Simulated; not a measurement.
**Ti2C: convergence and cost**

Aim, for Ti2C: sweep the mixing preconditioner, then see how the SCF method moves the results.

Method: DFT PBE, scalar-relativistic, plane waves, PAW.

1 further run of the same task is left out (set aside as unsound or not needed).

## 1. The structure to begin with

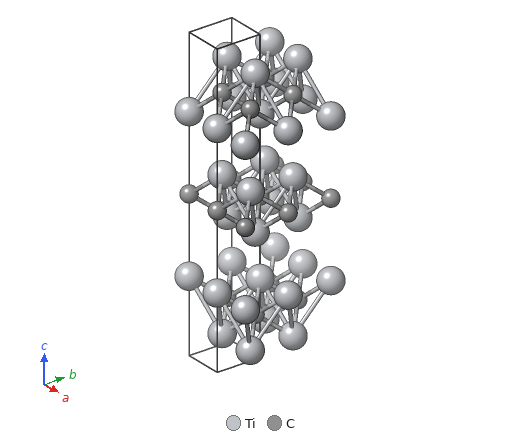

The starting structure, seen slightly off an axis (titanium light grey, carbon grey). 2×2×1 cells are drawn. The cell drawn here is the conventional one.

Structure file:

```cif
data_structure
_symmetry_space_group_name_H-M 'R-3m:H'
_symmetry_Int_Tables_number 166
_cell_length_a 3.0814
_cell_length_b 3.0814
_cell_length_c 14.4413
_cell_angle_alpha 90.000
_cell_angle_beta 90.000
_cell_angle_gamma 120.000
_cell_volume 118.75
loop_
_atom_site_label
_atom_site_type_symbol
_atom_site_symmetry_multiplicity
_atom_site_Wyckoff_symbol
_atom_site_fract_x
_atom_site_fract_y
_atom_site_fract_z
_atom_site_occupancy
Ti1 Ti 6 c 0.00000 0.00000 0.24550 1
C1 C 3 b 0.33333 0.66667 0.16667 1
```

Source of the structure: the Materials Project (structure only). It is taken as it stands there.

## 2. The base run, which the others are set against

input.yaml reads:

```yaml
crystal:
  lattice:
    - [1.540698181, 0.8895225095, 4.8137698526]
    - [-1.540698181, 0.8895225095, 4.8137698526]
    - [0.0, -1.779045019, 4.8137698526]
  atoms:
    - { symbol: Ti, position: [0.24549783, 0.24549783, 0.24549783] }
    - { symbol: Ti, position: [0.75450217, 0.75450217, 0.75450217] }
    - { symbol: C, position: [0.5, 0.5, 0.5] }
basis:
  ecutwfc: 420
kpoints:
  mp_grid: { grid: [18, 18, 18] }
hamiltonian:
  xc: pbe
scf:
  occupations: { method: gaussian, width: 0.1 }
output:
  forces: true
  stress: true
  eigenvalues: true
  populations: true
```

Its results, from an earlier run: -1750.7441 eV/atom at zero smearing, pressure 0.55 GPa, largest force 0.003 eV/Å, no gap on the mesh, in 7 SCF cycles and 27 s.

## 3. Mixing preconditioner: kerker

Changes to input.yaml since step 2:

```diff
@@ -17,2 +17,6 @@
   occupations: { method: gaussian, width: 0.1 }
+  mixing: { preconditioner: kerker }
+  max_iter: 120
+  lower_state_search: "off"
+  initial_density: { chi_scale: 0, normalization: atom }
 output:
@@ -21,2 +25 @@
   eigenvalues: true
-  populations: true
```

Started as:

```sh
$ dft run input.yaml --threads 1 --pin off --max-ram 2560MiB --backend cpu --events-out ev --progress --plain --runs-dir out
```

Log (excerpt; [...] marks lines left out):

```text
Warning: RAYON_NUM_THREADS=1 ignored (pool sized by the plan → 1); use --threads N
[...]
Pseudopotentials: kind: paw
Pseudopotential: Ti, paw, valence charge 12, recommended cutoff 420 eV (normal), Ti.paw
Pseudopotential: C, paw, valence charge 4, recommended cutoff 420 eV (normal), C.paw
Functional definition: PBE
[...]
Crystal: 3 atoms, lattice volume = 39.583 Å³
Basis set: ecut = 420 eV, 785 PW (Γ), FFT grids on a1−a3, a2−a3, a3, exchange–correlation on 48×48×72 points (8 copies of the dense FFT grid, shifted against one another)
Bands: 18, of which v1, the nominal top of the filled ones, is band 14 counted from 1 (13 counted from 0)
Symmetry: 12 space group operations
Space group: R-3m (ITA 166), of the structure as read, at distance tolerance 3.4e-5 Å
k-points: 580 of 5832
[...]
SCF iter   1: F=—  HF=-5255.944383 eV  |F-HF|=—  |Δ(HF+E_count)|=         —  Δρ=1.54e-1  dr2=1.65e1  ethr=3.10e-3  ⟨swp⟩=4.2  Hψ=40569  notcnv=0
[...]
SCF iter   9: F=-5252.237267 eV  HF=-5252.237267 eV  |F-HF|=4.87e-9  |Δ(HF+E_count)|=   4.22e-9  Δρ=3.25e-6  dr2=8.10e-9  ethr=3.57e-10  ⟨swp⟩=4.4  Hψ=33668  notcnv=0
[...]
SCF converged after 9 iterations
Free energy (F): -5252.237267 eV
[...]
E sigma→0 (E₀):  -5252.232385 eV
Entropy (-TS):   -0.009763 eV (-3.254 meV/atom)
Fermi energy:    13.305971 eV
[...]
--- Forces (eV/Å), atoms counted from 1 ---
  atom   1  Ti     0.00000000    -0.00000000     0.00323349
  atom   2  Ti     0.00000000     0.00000000    -0.00323349
  atom   3  C     -0.00000000     0.00000000    -0.00000000
[...]
--- Stress (GPa, compression-positive) ---
        0.464256       0.000000       0.000000
        0.000000       0.464256      -0.000000
        0.000000      -0.000000       0.733982
  P = ⅓ Tr σ = 0.5542 GPa (5.542 kbar)
--- Band table (eV; the first three rows and the last of 580) ---
  k-point 0: bands = ["-43.4278", "-43.3270", "-20.0120", "-19.4952", "-19.4952", "-19.4496", "-19.4191", "-19.4191", "1.9078", "8.4502", "10.7391", "10.7391", "11.2390", "13.7828", "13.7828", "14.3015", "15.2226", "15.2226"]
[...]
```

It took 24 s on 1 thread of Arm Neoverse V1, shared host; peak memory 0.57 GiB.

This run gives -1750.7441 eV/atom at zero smearing, pressure 0.55 GPa, largest force 0.003 eV/Å and no gap on the mesh.

## 4. Mixing preconditioner set to kerker-dos

Changes to input.yaml since step 3:

```diff
@@ -17,3 +17,3 @@
   occupations: { method: gaussian, width: 0.1 }
-  mixing: { preconditioner: kerker }
+  mixing: { preconditioner: kerker_dos }
   max_iter: 120
```

Started as:

```sh
$ dft run input.yaml --threads 1 --pin off --max-ram 2560MiB --backend cpu --events-out ev --progress --plain --runs-dir out
```

Log (excerpt; [...] marks lines left out):

```text
Warning: RAYON_NUM_THREADS=1 ignored (pool sized by the plan → 1); use --threads N
[...]
[... 4 set-up lines as earlier in the session ...]
[...]
Crystal: 3 atoms, lattice volume = 39.583 Å³
Basis set: ecut = 420 eV, 785 PW (Γ), FFT grids on a1−a3, a2−a3, a3, exchange–correlation on 48×48×72 points (8 copies of the dense FFT grid, shifted against one another)
Bands: 18, of which v1, the nominal top of the filled ones, is band 14 counted from 1 (13 counted from 0)
[... 2 set-up lines as earlier in the session ...]
k-points: 580 of 5832
[...]
SCF iter   1: F=—  HF=-5255.944383 eV  |F-HF|=—  |Δ(HF+E_count)|=         —  Δρ=1.54e-1  dr2=1.65e1  ethr=3.10e-3  ⟨swp⟩=4.2  Hψ=40569  notcnv=0
[...]
SCF iter   9: F=-5252.237267 eV  HF=-5252.237267 eV  |F-HF|=1.45e-8  |Δ(HF+E_count)|=   6.12e-9  Δρ=6.85e-6  dr2=2.88e-8  ethr=3.57e-10  ⟨swp⟩=4.5  Hψ=36429  notcnv=0
[...]
SCF converged after 9 iterations
Free energy (F): -5252.237267 eV
[...]
E sigma→0 (E₀):  -5252.232385 eV
Entropy (-TS):   -0.009763 eV (-3.254 meV/atom)
Fermi energy:    13.305960 eV
[...]
--- Forces (eV/Å), atoms counted from 1 ---
  atom   1  Ti     0.00000000    -0.00000000     0.00331856
  atom   2  Ti     0.00000000     0.00000000    -0.00331856
  atom   3  C     -0.00000000     0.00000000     0.00000000
[...]
--- Stress (GPa, compression-positive) ---
        0.464379       0.000000       0.000000
        0.000000       0.464379      -0.000000
        0.000000      -0.000000       0.734170
  P = ⅓ Tr σ = 0.5543 GPa (5.543 kbar)
--- Band table (eV; the first three rows and the last of 580) ---
  k-point 0: bands = ["-43.4278", "-43.3270", "-20.0120", "-19.4952", "-19.4952", "-19.4496", "-19.4191", "-19.4191", "1.9078", "8.4502", "10.7391", "10.7391", "11.2390", "13.7828", "13.7828", "14.3015", "15.2226", "15.2226"]
[...]
```

It took 24 s on 1 thread of Arm Neoverse V1, shared host; peak memory 0.57 GiB.

Result: -1750.7441 eV/atom at zero smearing, pressure 0.55 GPa, largest force 0.003 eV/Å and no gap on the mesh.

## 5. Mixing preconditioner: ldos

Changes to input.yaml since step 4:

```diff
@@ -17,3 +17,3 @@
   occupations: { method: gaussian, width: 0.1 }
-  mixing: { preconditioner: kerker_dos }
+  mixing: { preconditioner: ldos }
   max_iter: 120
```

Started as:

```sh
$ dft run input.yaml --threads 1 --pin off --max-ram 2560MiB --backend cpu --events-out ev --progress --plain --runs-dir out
```

Log (excerpt; [...] marks lines left out):

```text
Warning: RAYON_NUM_THREADS=1 ignored (pool sized by the plan → 1); use --threads N
[...]
[... 4 set-up lines as earlier in the session ...]
[...]
Crystal: 3 atoms, lattice volume = 39.583 Å³
Basis set: ecut = 420 eV, 785 PW (Γ), FFT grids on a1−a3, a2−a3, a3, exchange–correlation on 48×48×72 points (8 copies of the dense FFT grid, shifted against one another)
Bands: 18, of which v1, the nominal top of the filled ones, is band 14 counted from 1 (13 counted from 0)
[... 2 set-up lines as earlier in the session ...]
k-points: 580 of 5832
[...]
SCF iter   1: F=—  HF=-5255.944383 eV  |F-HF|=—  |Δ(HF+E_count)|=         —  Δρ=1.54e-1  dr2=1.65e1  ethr=3.10e-3  ⟨swp⟩=4.2  Hψ=40569  notcnv=0
[...]
SCF iter   9: F=-5252.237267 eV  HF=-5252.237267 eV  |F-HF|=1.71e-8  |Δ(HF+E_count)|=   2.48e-7  Δρ=9.06e-6  dr2=2.56e-8  ethr=3.57e-10  ⟨swp⟩=3.8  Hψ=42915  notcnv=0
[...]
SCF converged after 9 iterations
Free energy (F): -5252.237267 eV
[...]
E sigma→0 (E₀):  -5252.232385 eV
Entropy (-TS):   -0.009763 eV (-3.254 meV/atom)
Fermi energy:    13.305911 eV
[...]
--- Forces (eV/Å), atoms counted from 1 ---
  atom   1  Ti     0.00000000    -0.00000000     0.00315820
  atom   2  Ti     0.00000000     0.00000000    -0.00315820
  atom   3  C      0.00000000     0.00000000     0.00000000
[...]
--- Stress (GPa, compression-positive) ---
        0.463969       0.000000       0.000000
       -0.000000       0.463969      -0.000000
       -0.000000      -0.000000       0.733630
  P = ⅓ Tr σ = 0.5539 GPa (5.539 kbar)
--- Band table (eV; the first three rows and the last of 580) ---
  k-point 0: bands = ["-43.4279", "-43.3271", "-20.0121", "-19.4953", "-19.4953", "-19.4497", "-19.4192", "-19.4192", "1.9077", "8.4502", "10.7390", "10.7390", "11.2390", "13.7828", "13.7828", "14.3014", "15.2225", "15.2225"]
[...]
```

Run time: 30 s. Hardware: 1 thread of Arm Neoverse V1, shared host; peak memory 0.57 GiB.

This run gives -1750.7441 eV/atom at zero smearing, pressure 0.55 GPa, largest force 0.003 eV/Å and no gap on the mesh.

## 6. Mixing preconditioner set to local-kerker

Changes to input.yaml since step 5:

```diff
@@ -17,3 +17,3 @@
   occupations: { method: gaussian, width: 0.1 }
-  mixing: { preconditioner: ldos }
+  mixing: { preconditioner: local_kerker }
   max_iter: 120
```

Started as:

```sh
$ dft run input.yaml --threads 1 --pin off --max-ram 2560MiB --backend cpu --events-out ev --progress --plain --runs-dir out
```

Log (excerpt; [...] marks lines left out):

```text
Warning: RAYON_NUM_THREADS=1 ignored (pool sized by the plan → 1); use --threads N
[...]
[... 4 set-up lines as earlier in the session ...]
[...]
Crystal: 3 atoms, lattice volume = 39.583 Å³
Basis set: ecut = 420 eV, 785 PW (Γ), FFT grids on a1−a3, a2−a3, a3, exchange–correlation on 48×48×72 points (8 copies of the dense FFT grid, shifted against one another)
Bands: 18, of which v1, the nominal top of the filled ones, is band 14 counted from 1 (13 counted from 0)
[... 2 set-up lines as earlier in the session ...]
k-points: 580 of 5832
[...]
SCF iter   1: F=—  HF=-5255.944383 eV  |F-HF|=—  |Δ(HF+E_count)|=         —  Δρ=1.54e-1  dr2=1.65e1  ethr=3.10e-3  ⟨swp⟩=4.2  Hψ=40569  notcnv=0
[...]
SCF iter   7: F=-5252.237267 eV  HF=-5252.237267 eV  |F-HF|=1.09e-8  |Δ(HF+E_count)|=   8.61e-7  Δρ=1.09e-5  dr2=2.42e-8  ethr=3.57e-10  ⟨swp⟩=3.5  Hψ=46321  notcnv=0
[...]
SCF converged after 7 iterations
Free energy (F): -5252.237267 eV
[...]
E sigma→0 (E₀):  -5252.232385 eV
Entropy (-TS):   -0.009763 eV (-3.254 meV/atom)
Fermi energy:    13.305974 eV
[...]
--- Forces (eV/Å), atoms counted from 1 ---
  atom   1  Ti    -0.00000000    -0.00000000     0.00317571
  atom   2  Ti     0.00000000     0.00000000    -0.00317571
  atom   3  C      0.00000000     0.00000000     0.00000000
[...]
--- Stress (GPa, compression-positive) ---
        0.464033       0.000000       0.000000
        0.000000       0.464033      -0.000000
        0.000000      -0.000000       0.733663
  P = ⅓ Tr σ = 0.5539 GPa (5.539 kbar)
--- Band table (eV; the first three rows and the last of 580) ---
  k-point 0: bands = ["-43.4278", "-43.3270", "-20.0119", "-19.4951", "-19.4951", "-19.4496", "-19.4191", "-19.4191", "1.9078", "8.4502", "10.7390", "10.7390", "11.2390", "13.7828", "13.7828", "14.3015", "15.2226", "15.2226"]
[...]
```

Wall time 24 s (1 thread of Arm Neoverse V1, shared host); peak memory 0.57 GiB.

Result: -1750.7441 eV/atom at zero smearing, pressure 0.55 GPa, largest force 0.003 eV/Å and no gap on the mesh.

(Continued in part 2 of 2.)
